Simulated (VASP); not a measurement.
# InSe with LDA: from relaxation to properties, part 2 of 5

Aim: relax InSe, then compute properties on the relaxed cell. The start is a cell from a database of measured crystal structures.

VASP 6.6.1, plane waves and PAW; the level of theory is named at each step.

So far, gap on the k-mesh (eV): step 2 (relaxing cell and atoms (LDA)) 0.620. The relaxed cell has a = 3.978, c = 24.351 Å (conventional setting).

**3. Second relaxation**

Level of this step: LDA; plane waves and PAW (In_d, Se) (VASP).

A relaxation keeps the plane waves of the cell it began with, so it is repeated from the new cell, on a basis made for it.

Contents of INCAR:

```
SYSTEM = InSe
PREC = Accurate
ENCUT = 400
EDIFF = 1E-06
NELM = 100
ISMEAR = 0
SIGMA = 0.05
LREAL = .FALSE.
ALGO = Normal
GGA = CA
NBANDS = 25
LORBIT = 11
LWAVE = .FALSE.
LCHARG = .FALSE.
KPAR = 4
IBRION = 2
NSW = 60
ISIF = 3
EDIFFG = -0.01
```

Contents of POSCAR:

```
InSe
1.0
    1.9891432120      1.1484323689      8.1168788165
   -1.9891432120      1.1484323689      8.1168788165
    0.0000000000     -2.2968647379      8.1168788165
In Se
2 2
Direct
    0.9997355226      0.9997355226      0.9997355226
    0.1124797181      0.1124797181      0.1124797181
    0.6143096607      0.6143096607      0.6143096607
    0.8311750986      0.8311750986      0.8311750986
```

Contents of KPOINTS:

```
Automatic mesh
0
Gamma
7 7 7
0 0 0
```

The projector-augmented-wave data sets are In_d and Se (LDA family, release 64).

Started as:

```
> mpirun -np 4 vasp_std
```

The program printed:

```text
[... set-up lines as in an earlier step ...]
 entering main loop
       N       E                     dE             d eps       ncg     rms          rms(c)
DAV:   1     0.305574337369E+03    0.30557E+03   -0.15154E+04  2200   0.142E+03
DAV:   2     0.162321776992E+02   -0.28934E+03   -0.28345E+03  2270   0.362E+02
DAV:   3    -0.159128259480E+02   -0.32145E+02   -0.31670E+02  2862   0.139E+02
DAV:   4    -0.171094521902E+02   -0.11966E+01   -0.11945E+01  2480   0.294E+01
DAV:   5    -0.171671008274E+02   -0.57649E-01   -0.57644E-01  3589   0.576E+00    0.713E+00
DAV:   6    -0.167191678872E+02    0.44793E+00   -0.93015E-01  2987   0.159E+01    0.436E+00
DAV:   7    -0.166756785421E+02    0.43489E-01   -0.34117E-01  2960   0.428E+00    0.109E+00
DAV:   8    -0.166701556414E+02    0.55229E-02   -0.28485E-02  3378   0.197E+00    0.582E-01
DAV:   9    -0.166693280533E+02    0.82759E-03   -0.45724E-03  2551   0.434E-01    0.140E-01
DAV:  10    -0.166693382429E+02   -0.10190E-04   -0.28589E-04  3456   0.137E-01    0.784E-02
DAV:  11    -0.166693499751E+02   -0.11732E-04   -0.57471E-05  2903   0.810E-02    0.167E-02
DAV:  12    -0.166693468002E+02    0.31750E-05   -0.10056E-05  3160   0.347E-02    0.129E-02
DAV:  13    -0.166693471167E+02   -0.31649E-06   -0.15951E-06  1633   0.848E-03
   1 F= -.16669347E+02 E0= -.16669347E+02  d E =-.166693E+02
 curvature:   0.00 expect dE= 0.000E+00 dE for cont linesearch  0.000E+00
 trial: gam= 0.00000 g(F)=  0.290E-05 g(S)=  0.460E-05 ort = 0.000E+00 (trialstep = 0.100E+01)
 search vector abs. value=  0.750E-05
 reached required accuracy - stopping structural energy minimisation
```

Wall time 2 min (4 MPI ranks of AMD EPYC 7R43, shared host); peak memory 1.3 GiB.

OUTCAR, selected parts (step 3):

```text
  LATTYP: Found a trigonal (rhomboedric) cell.
 ALAT       =     8.4355977468
 COS(alpha) =     0.8887934480

The static configuration has the point symmetry C_3v.

 Found     44 irreducible k-points:

   ENCUT  =  400.0 eV  29.40 Ry    5.42 a.u.  13.76 13.76 13.76*2*pi/ulx,y,z

   NELECT =      38.0000    total number of electrons

 E-fermi :   4.6062

 k-point     1 :       0.0000    0.0000    0.0000
  band No.  band energies     occupation
    ...
     15       2.7288      2.00000
     16       3.0558      2.00000
     17       3.0558      2.00000
     18       3.2357      2.00000
     19       3.2357      2.00000
     20       6.2457      0.00000
     21       6.4533      0.00000
     22       8.7081      0.00000
     23       8.7081      0.00000
     24       9.5272      0.00000
    ...

 k-point     2 :       0.1429   -0.0000    0.0000
  band No.  band energies     occupation
    ...
     15       1.8128      2.00000
     16       2.7122      2.00000
     17       2.7877      2.00000
     18       3.0236      2.00000
     19       3.3122      2.00000
     20       6.5622      0.00000
     21       7.1552      0.00000
     22       7.9992      0.00000
     23       8.9013      0.00000
     24       9.0305      0.00000
    ...

  Total       -0.0136780     -0.0136780     -0.0027399      0.0000000      0.0000000      0.0000000
  in kB       -0.1969799     -0.1969799     -0.0394579      0.0000000      0.0000000      0.0000000
  external PRESSURE =      -0.1444726 kB  Pullay stress =       0.0000000 kB

  energy-cutoff  :      400.00
  volume of cell :      111.25
      direct lattice vectors                 reciprocal lattice vectors
     1.989143212  1.148432369  8.116878816     0.251364506  0.145125365  0.041066688
    -1.989143212  1.148432369  8.116878816    -0.251364506  0.145125365  0.041066688
     0.000000000 -2.296864738  8.116878816     0.000000000 -0.290250730  0.041066688

 POSITION                                       TOTAL-FORCE (eV/Angst)
 -----------------------------------------------------------------------------------
      0.00000     -0.00000     24.34420         0.000000     -0.000000      0.004885
      0.00000     -0.00000      2.73895         0.000000      0.000000     -0.003746
      0.00000     -0.00000     14.95883         0.000000     -0.000000      0.002715
      0.00000     -0.00000     20.23964         0.000000      0.000000     -0.003854
 -----------------------------------------------------------------------------------
    total drift:                               -0.000000     -0.000000     -0.001393

  FREE ENERGIE OF THE ION-ELECTRON SYSTEM (eV)
  ---------------------------------------------------
  free  energy   TOTEN  =       -16.6693471167 eV

  energy  without entropy=      -16.6693471167  energy(sigma->0) =      -16.66934712

 total charge
# of ion       s       p       d       tot
------------------------------------------
    1        0.876   0.704   9.884  11.464
    2        0.876   0.706   9.884  11.466
    3        1.480   2.333   0.025   3.838
    4        1.479   2.334   0.026   3.839
--------------------------------------------------
tot          4.711   6.076  19.819  30.607

[... 4 parts as in an earlier step ...]

[... 7 further parts left out ...]
```

Little changed from the start: no atom moved by 0.005 Å and no cell edge by 0.1 %.

Numbers from this step:

```yaml
pressure: -0.01445 GPa
scf_cycles_over_all_ionic_steps: 13
gap_on_the_k_mesh: 0.6193 eV
```

It ends with a largest force of 0.005 eV/Å and a pressure of -0.01 GPa. The volume moved by under 0.01 %: the run met its threshold at the first step.

**4. Single point with fields (LDA)**

A single point on the relaxed cell gives a clean self-consistent state, with density, ELF and potential written out.

INCAR, as its differences from that of step 3:

```diff
@@ -13,7 +13,5 @@
 LWAVE = .FALSE.
-LCHARG = .FALSE.
-KPAR = 4
-IBRION = 2
-NSW = 60
-ISIF = 3
-EDIFFG = -0.01
+LCHARG = .TRUE.
+ISIF = 2
+LELF = .TRUE.
+LVHAR = .TRUE.
```

POSCAR is that of step 3.

KPOINTS is that of step 3.

Started as:

```
> mpirun -np 4 vasp_std
```

The program printed:

```text
[banner, memory and clock lines left out]
running    4 mpi-ranks, on    1 nodes
 distrk:  each k-point on    4 cores,    1 groups
 distr:  one band on    1 cores,    4 groups

 POSCAR found type information on POSCAR InSe
 POSCAR found :  2 types and       4 ions
 LDA part: xc-table for (Slater(with rela. corr.)+CA(PZ))
 , standard interpolation
|                                                                             |
|           W    W    AA    RRRRR   N    N  II  N    N   GGGG   !!!           |
|           W    W   A  A   R    R  NN   N  II  NN   N  G    G  !!!           |
|           W    W  A    A  R    R  N N  N  II  N N  N  G       !!!           |
|           W WW W  AAAAAA  RRRRR   N  N N  II  N  N N  G  GGG   !            |
|           WW  WW  A    A  R   R   N   NN  II  N   NN  G    G                |
|           W    W  A    A  R    R  N    N  II  N    N   GGGG   !!!           |
|                                                                             |
|     The number of bands has been changed from the values supplied in        |
|     The orbitals not found in the WAVECAR file will be initialized with     |
|     random numbers, which is usually adequate. For correlated               |
|     calculations, however, you should redo the groundstate calculation.     |
|     I found NBANDS = 25. Now, NBANDS = 28.                                  |
|                                                                             |

 POSCAR, INCAR and KPOINTS ok, starting setup
 FFT: planning ... GRIDC
 FFT: planning ... GRID_SOFT
 FFT: planning ... GRID
 WAVECAR not read
 entering main loop
       N       E                     dE             d eps       ncg     rms          rms(c)
DAV:   1     0.316224411922E+03    0.31622E+03   -0.14808E+04  2464   0.127E+03
DAV:   2     0.199765726423E+02   -0.29625E+03   -0.28653E+03  2500   0.344E+02
DAV:   3    -0.155072132497E+02   -0.35484E+02   -0.34734E+02  3112   0.134E+02
DAV:   4    -0.171010486339E+02   -0.15938E+01   -0.15895E+01  3000   0.293E+01
DAV:   5    -0.171669260020E+02   -0.65877E-01   -0.65870E-01  3716   0.560E+00    0.713E+00
DAV:   6    -0.167197219626E+02    0.44720E+00   -0.76470E-01  3520   0.142E+01    0.435E+00
DAV:   7    -0.166755846444E+02    0.44137E-01   -0.30941E-01  3332   0.379E+00    0.110E+00
DAV:   8    -0.166701191403E+02    0.54655E-02   -0.26474E-02  3792   0.175E+00    0.554E-01
DAV:   9    -0.166693208869E+02    0.79825E-03   -0.44527E-03  3076   0.436E-01    0.140E-01
DAV:  10    -0.166693384630E+02   -0.17576E-04   -0.27019E-04  3596   0.112E-01    0.815E-02
DAV:  11    -0.166693502964E+02   -0.11833E-04   -0.45426E-05  3244   0.617E-02    0.163E-02
DAV:  12    -0.166693467149E+02    0.35815E-05   -0.10339E-05  3508   0.293E-02    0.139E-02
DAV:  13    -0.166693471537E+02   -0.43879E-06   -0.18179E-06  2228   0.699E-03
   1 F= -.16669347E+02 E0= -.16669347E+02  d E =-.172058E-16
```

Elapsed: 2.8 min, on 4 MPI ranks; peak memory 0.71 GiB; 11 min of CPU time.

Parts of OUTCAR (step 4):

```text
The static configuration has the point symmetry C_3v.

 Found     44 irreducible k-points:

   k-points           NKPTS =     44   k-points in BZ     NKDIM =     44   number of bands    NBANDS=     28

   NELECT =      38.0000    total number of electrons

 E-fermi :   4.6340

 k-point     1 :       0.0000    0.0000    0.0000
  band No.  band energies     occupation
    ...
     15       2.7289      2.00000
     16       3.0558      2.00000
     17       3.0558      2.00000
     18       3.2357      2.00000
     19       3.2357      2.00000
     20       6.2457      0.00000
     21       6.4533      0.00000
     22       8.7081      0.00000
     23       8.7081      0.00000
     24       9.5271      0.00000
    ...

 k-point     2 :       0.1429   -0.0000    0.0000
  band No.  band energies     occupation
    ...
     15       1.8128      2.00000
     16       2.7122      2.00000
     17       2.7877      2.00000
     18       3.0236      2.00000
     19       3.3122      2.00000
     20       6.5622      0.00000
     21       7.1552      0.00000
     22       7.9992      0.00000
     23       8.9014      0.00000
     24       9.0305      0.00000
    ...

  Total       -0.0180380     -0.0180380     -0.0068461      0.0000000      0.0000000      0.0000000
  in kB       -0.2597688     -0.2597688     -0.0985925      0.0000000      0.0000000      0.0000000
  external PRESSURE =      -0.2060434 kB  Pullay stress =       0.0000000 kB

 POSITION                                       TOTAL-FORCE (eV/Angst)
 -----------------------------------------------------------------------------------
      0.00000     -0.00000     24.34420         0.000000     -0.000000      0.004639
      0.00000     -0.00000      2.73895         0.000000      0.000000     -0.003499
      0.00000     -0.00000     14.95883         0.000000     -0.000000      0.002663
      0.00000     -0.00000     20.23964         0.000000      0.000000     -0.003804
 -----------------------------------------------------------------------------------
    total drift:                                0.000000     -0.000000     -0.001375

  FREE ENERGIE OF THE ION-ELECTRON SYSTEM (eV)
  ---------------------------------------------------
  free  energy   TOTEN  =       -16.6693471537 eV

  energy  without entropy=      -16.6693471537  energy(sigma->0) =      -16.66934715

[... 11 parts as in an earlier step ...]

[... 2 further parts left out ...]
```

This step gave:

| Property | Result |
| --- | --- |
| SCF cycles | 13 |
| bands | 28 |
| Fermi energy | 4.634 eV |
| pressure | -0.02060 GPa |
| least direct gap on the k-mesh | 0.6849 eV |

Valence electrons inside each PAW sphere by angular momentum. Sphere charges, by row:

```
atom  s (e)  p (e)  d (e)  tot (e)
 In1  0.876  0.704  9.884    11.46
 In2  0.876  0.706  9.884    11.47
 Se3   1.48  2.333  0.025    3.838
 Se4  1.479  2.334  0.026    3.839
```

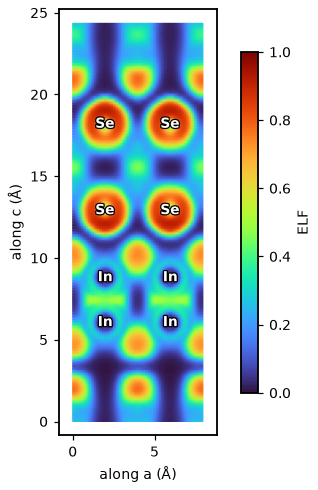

ELF in the ac plane of the conventional cell at fractional y = 0.000, with atoms of In and Se within 0.2 Å of it. It is the smooth field of the valence electrons, not physical close to the nuclei. The map starts off the cell's origin, so that atoms lie inside it.

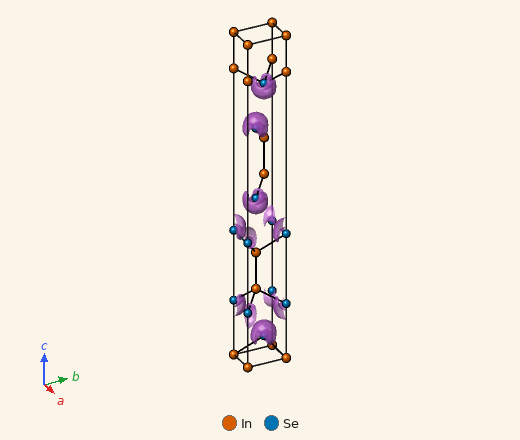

Surface of ELF = 0.84. Bonds to atoms that aren't drawn are left out.

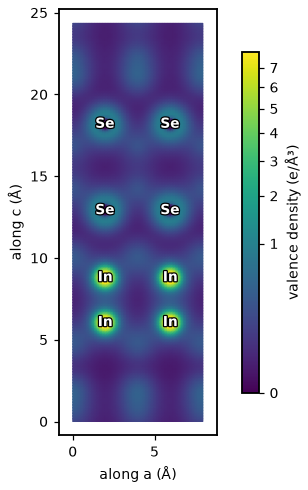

Valence density in the ac plane of the conventional cell at fractional y = 0.000, with atoms of In and Se within 0.2 Å of it. It is the smooth field of the valence electrons, not physical close to the nuclei. The map starts off the cell's origin, so that atoms lie inside it. The colour scale is stretched toward low values.

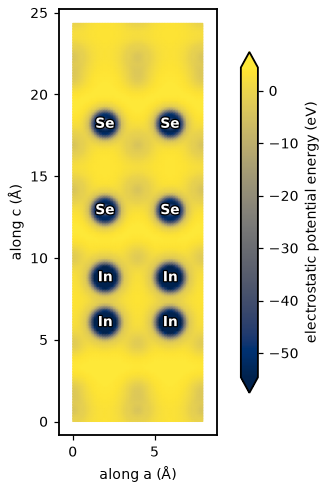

Electrostatic potential energy in the ac plane of the conventional cell at fractional y = 0.000, with atoms of In and Se within 0.2 Å of it. With pseudopotentials it is smooth inside the atoms' cores, unlike the true potential. The map starts off the cell's origin, so that atoms lie inside it.

In this run the pressure is -0.02 GPa, small enough to go on.

[end of part 2 of 5]

[Lines on the potential files, build, host, timing and source positions are cut from VASP's logs without a mark.]

[Logs are printed without paths, hosts, clocks, repeated set-up lines and the standing remarks that a program may print on its own settings, such as how far it seeks lower states.]

[Hosts, paths, dates, database ids (printed as entryN), source tags and the programs' standing remarks are cut or masked in the printed files.]

[A measured line is paired with the nearest computed mode of its activity, which favours agreement.]

[In band tables of VASP the shares of atoms and orbitals are scaled to a sum of 1 inside the atoms' spheres.]
